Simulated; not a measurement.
# CoGe: structure and electronic properties, part 2 of 3

This session takes CoGe and sets out to relax cell and atoms and see whether it has a gap, which orbitals make up the states near it and how charge is shared.

DFT PBE, scalar-relativistic, plane waves, PAW.

## 3. Relaxing cell and atoms

Contents of input.yaml:

```yaml
crystal:
  lattice:
    - [5.8129367118, -1.8551665411, 0.0]
    - [5.8129367118, 1.8551665411, 0.0]
    - [-0.8037508972, 0.0, 4.8052545811]
  atoms:
    - { symbol: Co, position: [0.0, 0.0, 0.0] }
    - { symbol: Co, position: [0.0, 0.0, 0.5] }
    - { symbol: Co, position: [0.80444698, 0.80444698, 0.67455549] }
    - { symbol: Co, position: [0.19555301, 0.19555301, 0.32544451] }
    - { symbol: Ge, position: [0.8163345, 0.8163345, 0.18169507] }
    - { symbol: Ge, position: [0.18366549, 0.18366549, 0.81830493] }
    - { symbol: Ge, position: [0.56983744, 0.56983744, 0.28241055] }
    - { symbol: Ge, position: [0.43016256, 0.43016256, 0.71758945] }
basis:
  ecutwfc: 420
kpoints:
  mp_grid: { grid: [10, 10, 8] }
hamiltonian:
  xc: pbe
scf:
  occupations: { method: gaussian, width: 0.1 }
output:
  forces: true
  stress: true
  eigenvalues: true
relax:
  adjacent_minimum: "off"
  f_tol: 0.005
  max_steps: 80
  cell: { stress_tol: 0.05 }
```

On the command line:

```bash
$ dft run input.yaml --threads 2 --pin off --max-ram 5120MiB --backend cpu --events-out ev --progress --plain --runs-dir out
```

Log:

```text
Warning: RAYON_NUM_THREADS=2 ignored (pool sized by the plan → 2); use --threads N
Engine: dft, aarch64-unknown-linux-gnu
[... 4 set-up lines as earlier in the session ...]
  parameter kappa = 0.804
  parameter beta = 0.06672455060314922
  exchange = pbe_x(kappa = kappa, mu = beta*pi^2/3)
  correlation = pbe_c(beta = beta)
Crystal: 8 atoms, lattice volume = 103.639 Å³
Basis set: ecut = 420 eV, 2013 PW (Γ), exchange–correlation on 90×90×72 points (8 copies of the dense FFT grid, shifted against one another)
Bands: 75, of which v1, the nominal top of the filled ones, is band 62 counted from 1 (61 counted from 0)
[... 2 set-up lines as earlier in the session ...]
k-points: 227 of 800
Non-local potential: Co, projectors of the file, l = 0: 3, l = 1: 2, l = 2: 3, l = 3: 1
Non-local potential: Ge, projectors of the file, l = 0: 2, l = 1: 2, l = 2: 3, l = 3: 1
PAW form: soft (Blöchl's): semilocal exchange-correlation on the pseudo side does not see the compensation charge
PAW one-centre angular grid: Co, 590 points (default); XC on 64 Gauss nodes
PAW one-centre angular grid: Ge, 590 points (default); XC on 64 Gauss nodes
Initial density: superposition of atomic densities (neutral atoms: chi_scale 0, normalization atom), corrected by the library's trained network
Initial wavefunctions: pseudopotential atomic-orbital guess
Functional: x = pbe(κ = 0.804, μ = 0.2195149727645171), c = pbe(β = 0.06672455060314922)
SCF iter   1: F=—  HF=-37686.124494 eV  |F-HF|=—  |Δ(HF+E_count)|=         —  Δρ=1.03e-2  dr2=1.01e-1  ethr=1.77e-3  ⟨swp⟩=5.1  Hψ=56097  notcnv=0  defer=410
preconditioner: auto → Kerker (q_TF=auto, 2.811 Å⁻¹)  [metal: Δε(μ)=0.006 eV  Ē_g=16.460 eV  σ=0.100 eV  W_gap=0.03  n_scr=38 (ndim 8)  ℏωp=35.0 eV  f_vac=0.005  D(μ)=3.99/eV (n_scr^D=34)]
SCF iter   2: F=—  HF=-37686.120733 eV  |F-HF|=—  |Δ(HF+E_count)|=   3.76e-3  Δρ=4.54e-3  dr2=2.42e-2  ethr=8.16e-5  ⟨swp⟩=1.2  Hψ=19817  notcnv=0  defer=420
SCF iter   3: F=—  HF=-37686.119443 eV  |F-HF|=—  |Δ(HF+E_count)|=   1.29e-3  Δρ=8.61e-4  dr2=1.39e-3  ethr=1.95e-5  ⟨swp⟩=1.0  Hψ=15654  notcnv=0  defer=420
SCF iter   4: F=—  HF=-37686.119349 eV  |F-HF|=—  |Δ(HF+E_count)|=   9.40e-5  Δρ=3.00e-4  dr2=9.71e-5  ethr=1.12e-6  ⟨swp⟩=2.6  Hψ=25075  notcnv=0  defer=420
SCF iter   5: F=—  HF=-37686.119390 eV  |F-HF|=—  |Δ(HF+E_count)|=   4.10e-5  Δρ=1.48e-4  dr2=2.08e-5  ethr=7.83e-8  ⟨swp⟩=2.0  Hψ=25555  notcnv=0  defer=420
SCF iter   6: F=—  HF=-37686.119381 eV  |F-HF|=—  |Δ(HF+E_count)|=   9.05e-6  Δρ=6.50e-5  dr2=3.95e-6  ethr=1.68e-8  ⟨swp⟩=2.0  Hψ=25043  notcnv=0  defer=420
SCF iter   7: F=—  HF=-37686.119381 eV  |F-HF|=—  |Δ(HF+E_count)|=   1.14e-7  Δρ=3.52e-5  dr2=1.41e-6  ethr=3.19e-9  ⟨swp⟩=2.0  Hψ=25014  notcnv=0  defer=420
SCF iter   8: F=—  HF=-37686.119381 eV  |F-HF|=—  |Δ(HF+E_count)|=   1.17e-7  Δρ=1.87e-5  dr2=2.95e-7  ethr=1.14e-9  ⟨swp⟩=2.0  Hψ=26072  notcnv=0  defer=420
SCF iter   9: F=-37686.119381 eV  HF=-37686.119381 eV  |F-HF|=2.20e-8  |Δ(HF+E_count)|=   1.59e-8  Δρ=5.08e-6  dr2=3.65e-8  ethr=8.06e-11  ⟨swp⟩=8.7  Hψ=61948  notcnv=0
SCF 1 converged in 9 iterations: F = -37686.119381 eV  dr2 = 3.65e-8
relax step   1: F+E_penalty+E_count = -37686.11938102 eV  Δ(F+E_penalty+E_count) = +0.000e0 eV  max|allowed force component| = 2.324e-1 eV/Å  Δτ_max = 0.0000 Å  P = +5.925 GPa  Ω = 103.639 Å³  (9 SCF iters, dr2 threshold 1.00e-7 eV, accepted)
Crystal: 8 atoms, lattice volume = 105.993 Å³
Basis set: ecut = 420 eV, 2081 PW (Γ), exchange–correlation on 90×90×72 points (8 copies of the dense FFT grid, shifted against one another)
Initial density: handed on by an earlier stage of this run
Initial wavefunctions: those handed on with the density
iter 1 solved again at ethr=1.15e-5 eV; its pass at ethr=3.10e-3 eV (dr2=1.43e-2 eV) is discarded
SCF iter   1: F=—  HF=-37686.178145 eV  |F-HF|=—  |Δ(HF+E_count)|=         —  Δρ=2.72e-3  dr2=1.39e-2  ethr=1.15e-5  ⟨swp⟩=2.0  Hψ=67860  notcnv=0
preconditioner: auto → Kerker (q_TF=auto, 2.801 Å⁻¹)  [metal: Δε(μ)=0.010 eV  Ē_g=16.348 eV  σ=0.100 eV  W_gap=0.06  n_scr=38 (ndim 8)  ℏωp=34.6 eV  f_vac=0.006  D(μ)=4.16/eV (n_scr^D=36)]
SCF iter   2: F=—  HF=-37686.176901 eV  |F-HF|=—  |Δ(HF+E_count)|=   1.24e-3  Δρ=1.71e-3  dr2=6.70e-3  ethr=1.12e-5  ⟨swp⟩=1.0  Hψ=17025  notcnv=0
SCF iter   3: F=—  HF=-37686.175515 eV  |F-HF|=—  |Δ(HF+E_count)|=   1.39e-3  Δρ=4.36e-4  dr2=3.68e-4  ethr=5.40e-6  ⟨swp⟩=2.0  Hψ=19009  notcnv=0
SCF iter   4: F=—  HF=-37686.175504 eV  |F-HF|=—  |Δ(HF+E_count)|=   1.09e-5  Δρ=2.20e-4  dr2=4.53e-5  ethr=2.97e-7  ⟨swp⟩=2.1  Hψ=26534  notcnv=0
SCF iter   5: F=—  HF=-37686.175513 eV  |F-HF|=—  |Δ(HF+E_count)|=   9.47e-6  Δρ=1.18e-4  dr2=1.37e-5  ethr=3.65e-8  ⟨swp⟩=2.0  Hψ=29246  notcnv=0
SCF iter   6: F=—  HF=-37686.175512 eV  |F-HF|=—  |Δ(HF+E_count)|=   1.60e-6  Δρ=7.33e-5  dr2=4.68e-6  ethr=1.10e-8  ⟨swp⟩=2.0  Hψ=27339  notcnv=0
SCF iter   7: F=-37686.175511 eV  HF=-37686.175511 eV  |F-HF|=9.43e-8  |Δ(HF+E_count)|=   3.52e-7  Δρ=1.83e-5  dr2=5.51e-7  ethr=6.45e-10  ⟨swp⟩=3.1  Hψ=63187  notcnv=0
SCF 2 converged in 7 iterations: F = -37686.175511 eV  dr2 = 5.51e-7
relax step   2: F+E_penalty+E_count = -37686.17551123 eV  Δ(F+E_penalty+E_count) = -5.613e-2 eV  max|allowed force component| = 1.183e-1 eV/Å  Δτ_max = 0.0090 Å  P = +1.908 GPa  Ω = 105.993 Å³  energy of the carried Pulay correction = -1.334e-3 eV  (7 SCF iters, dr2 threshold 8.00e-7 eV, accepted)
Crystal: 8 atoms, lattice volume = 107.056 Å³
Basis set: ecut = 420 eV, 2101 PW (Γ), exchange–correlation on 90×90×72 points (8 copies of the dense FFT grid, shifted against one another)
iter 1 solved again at ethr=4.14e-6 eV; its pass at ethr=3.10e-3 eV (dr2=5.14e-3 eV) is discarded
SCF iter   1: F=—  HF=-37686.183930 eV  |F-HF|=—  |Δ(HF+E_count)|=         —  Δρ=1.68e-3  dr2=5.02e-3  ethr=4.14e-6  ⟨swp⟩=2.0  Hψ=68118  notcnv=0
preconditioner: auto → Kerker (q_TF=auto, 2.796 Å⁻¹)  [metal: Δε(μ)=0.002 eV  Ē_g=16.282 eV  σ=0.100 eV  W_gap=0.01  n_scr=42 (ndim 8)  ℏωp=34.4 eV  f_vac=0.006  D(μ)=4.24/eV (n_scr^D=36)]
SCF iter   2: F=—  HF=-37686.183553 eV  |F-HF|=—  |Δ(HF+E_count)|=   3.77e-4  Δρ=9.54e-4  dr2=2.16e-3  ethr=4.05e-6  ⟨swp⟩=1.0  Hψ=17025  notcnv=0
SCF iter   3: F=—  HF=-37686.183171 eV  |F-HF|=—  |Δ(HF+E_count)|=   3.81e-4  Δρ=2.30e-4  dr2=1.39e-4  ethr=1.74e-6  ⟨swp⟩=1.9  Hψ=18077  notcnv=0
SCF iter   4: F=—  HF=-37686.183212 eV  |F-HF|=—  |Δ(HF+E_count)|=   4.08e-5  Δρ=1.32e-4  dr2=1.62e-5  ethr=1.12e-7  ⟨swp⟩=2.1  Hψ=26425  notcnv=0
SCF iter   5: F=—  HF=-37686.183212 eV  |F-HF|=—  |Δ(HF+E_count)|=   2.95e-7  Δρ=5.42e-5  dr2=3.24e-6  ethr=1.31e-8  ⟨swp⟩=2.0  Hψ=22972  notcnv=0
SCF iter   6: F=—  HF=-37686.183211 eV  |F-HF|=—  |Δ(HF+E_count)|=   9.21e-7  Δρ=3.67e-5  dr2=1.35e-6  ethr=6.45e-10  ⟨swp⟩=5.2  Hψ=71021  notcnv=0
SCF iter   7: F=-37686.183211 eV  HF=-37686.183211 eV  |F-HF|=2.58e-8  |Δ(HF+E_count)|=   4.83e-8  Δρ=1.01e-5  dr2=1.53e-7  ethr=6.45e-10  ⟨swp⟩=4.9  Hψ=59348  notcnv=0
SCF 3 converged in 7 iterations: F = -37686.183211 eV  dr2 = 1.53e-7
relax step   3: F+E_penalty+E_count = -37686.18321092 eV  Δ(F+E_penalty+E_count) = -7.700e-3 eV  max|allowed force component| = 3.360e-2 eV/Å  Δτ_max = 0.0051 Å  P = +0.117 GPa  Ω = 107.056 Å³  energy of the carried Pulay correction = -1.928e-3 eV  (7 SCF iters, dr2 threshold 8.00e-7 eV, accepted)
[... 11 lines left out ...]
relax step   4: F+E_penalty+E_count = -37686.18343545 eV  Δ(F+E_penalty+E_count) = -2.245e-4 eV  max|allowed force component| = 2.674e-3 eV/Å  Δτ_max = 0.0037 Å  P = +0.003 GPa  Ω = 107.084 Å³  energy of the carried Pulay correction = -1.943e-3 eV  (6 SCF iters, dr2 threshold 1.06e-7 eV, accepted)
[... 13 lines left out ...]
relax step   5: F+E_penalty+E_count = -37686.18557239 eV  Δ(F+E_penalty+E_count) = -2.137e-3 eV  max|allowed force component| = 2.784e-3 eV/Å  Δτ_max = 0.0000 Å  P = +0.031 GPa  Ω = 107.084 Å³  stress off target by 5.08e-2 GPa  SCF on the basis re-selected at this cell (its energy is not comparable with the rows above)  (9 SCF iters)
[... 11 lines left out ...]
relax step   6: F+E_penalty+E_count = -37686.18556420 eV  Δ(F+E_penalty+E_count) = +8.185e-6 eV  max|allowed force component| = 1.762e-3 eV/Å  Δτ_max = 0.0006 Å  P = -0.000 GPa  Ω = 107.105 Å³  energy of the carried Pulay correction = -1.143e-5 eV  (6 SCF iters, dr2 threshold 6.46e-9 eV, accepted)
iter 1 solved again at ethr=1.65e-7 eV; its pass at ethr=3.10e-3 eV (dr2=2.05e-4 eV) is discarded
SCF iter   1: F=—  HF=-37686.185536 eV  |F-HF|=—  |Δ(HF+E_count)|=         —  Δρ=1.66e-6  dr2=1.65e-9  ethr=1.65e-7  ⟨swp⟩=3.2  Hψ=94067  notcnv=0
eigensolver tolerance schedule: the retry pair's looser diagonalisation over-reported the residual by 124218.49 of it (diagonalisation noise at an unbounded share of the residual, at the tolerance the schedule requests for it); recorded, not acted on — ethr = c·dr2/N_el stays at c = 1.0e-1
preconditioner: auto → Kerker (q_TF=auto, 2.796 Å⁻¹)  [metal: Δε(μ)=0.002 eV  Ē_g=16.273 eV  σ=0.100 eV  W_gap=0.01  n_scr=42 (ndim 8)  ℏωp=34.4 eV  f_vac=0.005  D(μ)=4.30/eV (n_scr^D=36)]
SCF iter   2: F=—  HF=-37686.185574 eV  |F-HF|=—  |Δ(HF+E_count)|=   3.81e-5  Δρ=1.22e-6  dr2=1.16e-9  ethr=1.33e-12  ⟨swp⟩=4.0  Hψ=48778  notcnv=0
SCF iter   3: F=—  HF=-37686.185574 eV  |F-HF|=—  |Δ(HF+E_count)|=  1.16e-10  Δρ=6.01e-7  dr2=4.58e-10  ethr=1.00e-12  ⟨swp⟩=2.0  Hψ=25050  notcnv=0
iter 4 did not close the SCF: its close was put off for the readings that it lacked (scf_convergence_deferred on its scf_iter line)
SCF iter   4: F=-37686.185574 eV  HF=-37686.185574 eV  |F-HF|=6.55e-11  |Δ(HF+E_count)|=  7.28e-12  Δρ=2.10e-7  dr2=7.69e-11  ethr=1.00e-12  ⟨swp⟩=1.0  Hψ=17025  notcnv=0
iter 5 did not close the SCF: its close was put off for the readings that it lacked (scf_convergence_deferred on its scf_iter line)
SCF iter   5: F=-37686.185574 eV  HF=-37686.185574 eV  |F-HF|=2.18e-11  |Δ(HF+E_count)|=  1.46e-11  Δρ=9.42e-8  dr2=1.59e-11  ethr=1.00e-12  ⟨swp⟩=1.0  Hψ=17025  notcnv=0
iter 6 did not close the SCF: its close was put off for the readings that it lacked (scf_convergence_deferred on its scf_iter line)
SCF iter   6: F=-37686.185574 eV  HF=-37686.185574 eV  |F-HF|=1.46e-11  |Δ(HF+E_count)|=  7.28e-12  Δρ=5.06e-8  dr2=2.77e-12  ethr=1.00e-12  ⟨swp⟩=1.0  Hψ=17025  notcnv=0
iter 7 did not close the SCF: its close was put off for the readings that it lacked (scf_convergence_deferred on its scf_iter line)
SCF iter   7: F=-37686.185574 eV  HF=-37686.185574 eV  |F-HF|=0.00e0  |Δ(HF+E_count)|=  7.28e-12  Δρ=1.48e-8  dr2=2.09e-13  ethr=1.00e-12  ⟨swp⟩=1.0  Hψ=17025  notcnv=0
SCF iter   8: F=-37686.185574 eV  HF=-37686.185574 eV  |F-HF|=7.28e-12  |Δ(HF+E_count)|=    0.00e0  Δρ=1.05e-8  dr2=7.35e-14  ethr=1.00e-12  ⟨swp⟩=1.0  Hψ=34958  notcnv=0
SCF 7 converged in 8 iterations: F = -37686.185574 eV  dr2 = 7.35e-14
relax step   7: F+E_penalty+E_count = -37686.18557436 eV  Δ(F+E_penalty+E_count) = -1.016e-5 eV  max|allowed force component| = 1.766e-3 eV/Å  Δτ_max = 0.0000 Å  P = -0.000 GPa  Ω = 107.105 Å³  stress off target by 9.72e-3 GPa  SCF on the basis re-selected at this cell (its energy is not comparable with the rows above)  (8 SCF iters)
basis re-selected at this cell: Δ(F+E_penalty+E_count) = -1.016e-5 eV, ΔP = +0.000 GPa vs the last step (what re-selecting the basis moved, of the pressure what is left beyond the Pulay correction that the steps carried, after the strain that the cell walked since its last selection, with what the two solves' SCF thresholds leave and, on support functions, any second-order correction that the steps lacked; it is no measure of the basis error at this ecutwfc). This SCF's stress stands 9.72e-3 GPa from its target on what of the cell is left free (relax.cell.stress_tol is 5.00e-2 GPa) and its largest allowed force component is 1.77e-3 eV/Å (relax.f_tol is 5.00e-3 eV/Å): within both
SCF converged after 8 iterations
Free energy (F): -37686.185574 eV
Harris-Foulkes:  -37686.185574 eV  (|F-HF|=7.28e-12)
Internal energy: -37686.164061 eV  (E = F + TS)
E sigma→0 (E₀):  -37686.174817 eV
Entropy (-TS):   -0.021514 eV (-2.689 meV/atom)
Fermi energy:    15.378336 eV
--- Per-component energies (eV) ---
  E_band       = -1387.915529
  E_kinetic    = 2275.099322
  E_local      = -21306.311879  (includes V_loc(G=0)·N_el)
  E_nonlocal   = 3505.143253
  E_hartree    = 9225.479511
  E_xc         = -942.192294
  E_vxc        = -1084.953438  (∫ρ·V_xc dr)
  E_paw        = -14152.185612  (= ΣΔE_a)
  E_vpaw       = -3227.853486  (= ΣTr[D̂ρ^β])
  E_aug_tail   = 0.001676  (compensation charges beyond the density's cutoff)
  E_ewald      = -16291.198038
  E_smearing   = -0.021514  (= −TS)
  E_closure    = 0.000000  (closes the sum)
  Σ components = -37686.185574   (vs F -37686.185574, Δ=0.00e0)
--- Forces (eV/Å), atoms counted from 1 ---
  atom   1  Co     0.00000000     0.00000000     0.00000000
  atom   2  Co     0.00000000     0.00000000     0.00000000
  atom   3  Co    -0.00176597     0.00000000     0.00138386
  atom   4  Co     0.00176597     0.00000000    -0.00138386
  atom   5  Ge     0.00037873     0.00000000     0.00052286
  atom   6  Ge    -0.00037873     0.00000000    -0.00052286
  atom   7  Ge     0.00040084     0.00000000     0.00029128
  atom   8  Ge    -0.00040084     0.00000000    -0.00029128
  max |Σ_I F_I| component: 0.00e0 eV/Å
--- Stress (GPa, compression-positive) ---
        0.003718       0.000000       0.006241
        0.000000       0.002117       0.000000
        0.006241       0.000000      -0.006824
  P = ⅓ Tr σ = -0.0003 GPa (-0.003 kbar)
--- Band table (eV; the first three rows and the last of 227) ---
  k-point 0: bands = ["-79.2769", "-79.2259", "-79.1469", "-79.1414", "-42.7459", "-42.6167", "-42.5761", "-42.5415", "-42.5276", "-42.5202", "-42.5136", "-42.4618", "-42.4531", "-42.4337", "-42.4229", "-42.3983", "-9.1431", "-9.1172", "-9.1092", "-9.1032", "-9.0987", "-9.0734", "-9.0713", "-9.0548", "-9.0542", "-9.0509", "-9.0467", "-9.0466", "-9.0422", "-9.0296", "-9.0237", "-9.0175", "-9.0100", "-9.0028", "-9.0004", "-8.9860", "2.7186", "6.2862", "6.8697", "7.6228", "9.8636", "10.4940", "11.4067", "11.6684", "12.0228", "12.3837", "12.5271", "12.7515", "12.9974", "13.0182", "13.0853", "13.4203", "13.8111", "14.2356", "14.2523", "14.4264", "14.4731", "14.5718", "14.9270", "14.9368", "15.2257", "15.9709", "16.3170", "16.3240", "16.8734", "17.0486", "17.7703", "19.4683", "19.6762", "19.8912", "20.9387", "21.0487", "21.3864", "22.0021", "22.6992"]
  k-point 1: bands = ["-79.2766", "-79.2262", "-79.1469", "-79.1413", "-42.7393", "-42.6183", "-42.5769", "-42.5406", "-42.5275", "-42.5210", "-42.5152", "-42.4651", "-42.4530", "-42.4326", "-42.4230", "-42.3991", "-9.1436", "-9.1148", "-9.1090", "-9.1070", "-9.0975", "-9.0745", "-9.0697", "-9.0557", "-9.0547", "-9.0516", "-9.0478", "-9.0440", "-9.0403", "-9.0291", "-9.0232", "-9.0177", "-9.0109", "-9.0025", "-9.0003", "-8.9857", "2.8157", "6.2596", "6.7605", "7.4319", "10.1840", "10.2836", "11.4458", "11.5561", "12.1571", "12.3339", "12.5159", "12.7656", "13.0127", "13.0310", "13.1392", "13.4003", "13.7451", "14.1604", "14.2859", "14.2908", "14.5100", "14.7508", "14.8577", "15.0861", "15.1486", "16.0157", "16.3093", "16.5509", "16.5551", "17.2153", "18.2465", "19.2751", "19.6637", "19.9809", "20.8344", "20.8830", "20.9223", "21.8881", "22.5002"]
  k-point 2: bands = ["-79.2757", "-79.2272", "-79.1469", "-79.1413", "-42.7211", "-42.6240", "-42.5789", "-42.5384", "-42.5272", "-42.5233", "-42.5198", "-42.4723", "-42.4529", "-42.4298", "-42.4230", "-42.4013", "-9.1435", "-9.1169", "-9.1084", "-9.1078", "-9.0956", "-9.0772", "-9.0667", "-9.0596", "-9.0545", "-9.0523", "-9.0492", "-9.0377", "-9.0373", "-9.0279", "-9.0222", "-9.0182", "-9.0131", "-9.0017", "-9.0005", "-8.9851", "3.1046", "5.8489", "6.5089", "7.5715", "9.7536", "10.5780", "11.4289", "11.5566", "12.2187", "12.2908", "12.6535", "12.8469", "12.9444", "13.0587", "13.2347", "13.3502", "13.7136", "13.9697", "14.2356", "14.3762", "14.4905", "14.8049", "14.8473", "14.9456", "15.3450", "16.0792", "16.4520", "16.5076", "16.9698", "17.7341", "18.6946", "19.0981", "19.1850", "20.0061", "20.1122", "20.5877", "21.1559", "21.6479", "22.6500"]
  k-point 226: bands = ["-79.2744", "-79.2285", "-79.1471", "-79.1412", "-42.6780", "-42.6478", "-42.5809", "-42.5316", "-42.5301", "-42.5297", "-42.5259", "-42.4845", "-42.4527", "-42.4271", "-42.4231", "-42.4011", "-9.1372", "-9.1330", "-9.1112", "-9.0959", "-9.0874", "-9.0850", "-9.0731", "-9.0601", "-9.0558", "-9.0523", "-9.0412", "-9.0370", "-9.0313", "-9.0275", "-9.0219", "-9.0199", "-9.0110", "-9.0026", "-9.0011", "-8.9843", "4.8215", "4.9054", "5.1170", "6.4021", "11.0394", "11.3792", "11.8684", "12.0089", "12.0916", "12.2734", "12.5147", "12.6869", "12.9719", "13.2306", "13.2827", "13.3832", "13.3909", "14.1720", "14.2593", "14.3373", "14.3916", "14.5029", "14.6592", "14.9943", "15.7311", "16.3087", "16.5716", "16.6998", "17.1224", "17.9839", "18.7254", "18.8564", "19.6116", "19.6414", "19.8004", "20.8395", "21.1684", "21.8039", "21.9300"]
--- Relaxed structure (5 steps of the walk, 5 accepted, 2 SCFs on fresh bases) ---
  F+E_penalty+E_count = -37686.18557436 eV   max|allowed force component| = 1.766e-3 eV/Å   (the final SCF, on the basis selected at the relaxed cell)
  cell:  # Å, volume = 107.1054 Å³
    - [5.859122447948015, -1.8792902938818739, 0.008884631268097102]
    - [5.859122447948015, 1.8792902938818739, 0.008884631268097092]
    - [-0.8027925024140583, -1.3276209015771922e-17, 4.862350667906745]
  atoms:
    - { symbol: Co, position: [-5.205730302766896e-18, -5.205730302766896e-18, -2.256284561383886e-20] }
    - { symbol: Co, position: [-6.938893903907228e-18, -6.938893903907228e-18, 0.5] }
    - { symbol: Co, position: [0.8039663606437721, 0.8039663606437721, 0.6742761165831668] }
    - { symbol: Co, position: [0.19603363935622825, 0.19603363935622825, 0.3257238834168334] }
    - { symbol: Ge, position: [0.816744390441564, 0.816744390441564, 0.18240726654223582] }
    - { symbol: Ge, position: [0.18325560955843606, 0.18325560955843606, 0.8175927334577642] }
    - { symbol: Ge, position: [0.5688392958493085, 0.5688392958493085, 0.2801383346799352] }
    - { symbol: Ge, position: [0.4311607041506914, 0.4311607041506914, 0.7198616653200649] }
```

It took 7.7 min on 2 threads of Arm Neoverse V1, shared host; peak memory 1.4 GiB.

Step by step:

| step | E - E(step 1) (eV/cell) | largest force component (eV/Å) | pressure (GPa) | volume (Å³) |
| --- | --- | --- | --- | --- |
| 1 | 0.0000 | 0.2324 | 5.93 | 103.64 |
| 2 | -0.0561 | 0.1183 | 1.91 | 105.99 |
| 3 | -0.0638 | 0.0336 | 0.12 | 107.06 |
| 4 | -0.0641 | 0.0027 | 0.00 | 107.08 |
| 5 | -0.0662 | 0.0028 | 0.03 | 107.08 |
| 6 | -0.0662 | 0.0018 | 0.00 | 107.11 |
| 7 | -0.0662 | 0.0018 | 0.00 | 107.11 |

Step 1 is the start. Steps 5, 7 each repeat the geometry before them on a plane-wave basis chosen anew, so the energy can jump there without any move.

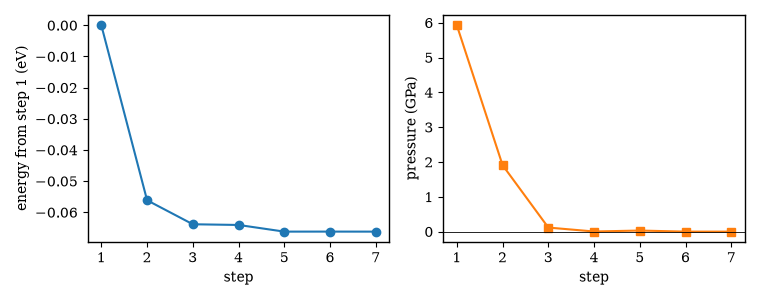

Energy and pressure along the relaxation.

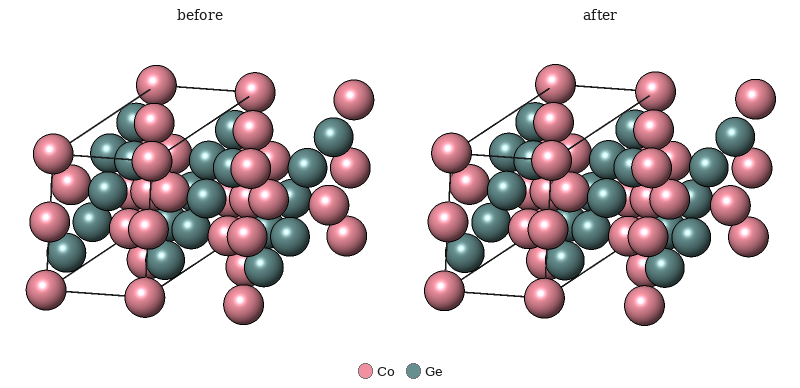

The structure before (left) and after (right) the relaxation, drawn at the same scale. The change is too small to see at this scale.

Lengths and angles in the start's conventional setting:

|  | before | after | change |
| --- | --- | --- | --- |
| a (Å) | 11.626 | 11.718 | +0.8 % |
| b (Å) | 3.710 | 3.759 | +1.3 % |
| c (Å) | 4.872 | 4.928 | +1.2 % |
| β (°) | 99.50 | 99.29 | -0.2 % |
| volume (Å³/atom) | 12.95 | 13.39 | +3.3 % |
| shortest distance (Å) | 2.347 | 2.375 | +1.2 % |
| space group (0.01 Å) | C2/m | C2/m | same |

The run keeps the 4 symmetry operations of the start, so it could not have lowered the symmetry.

(Continued in part 3 of 3.)
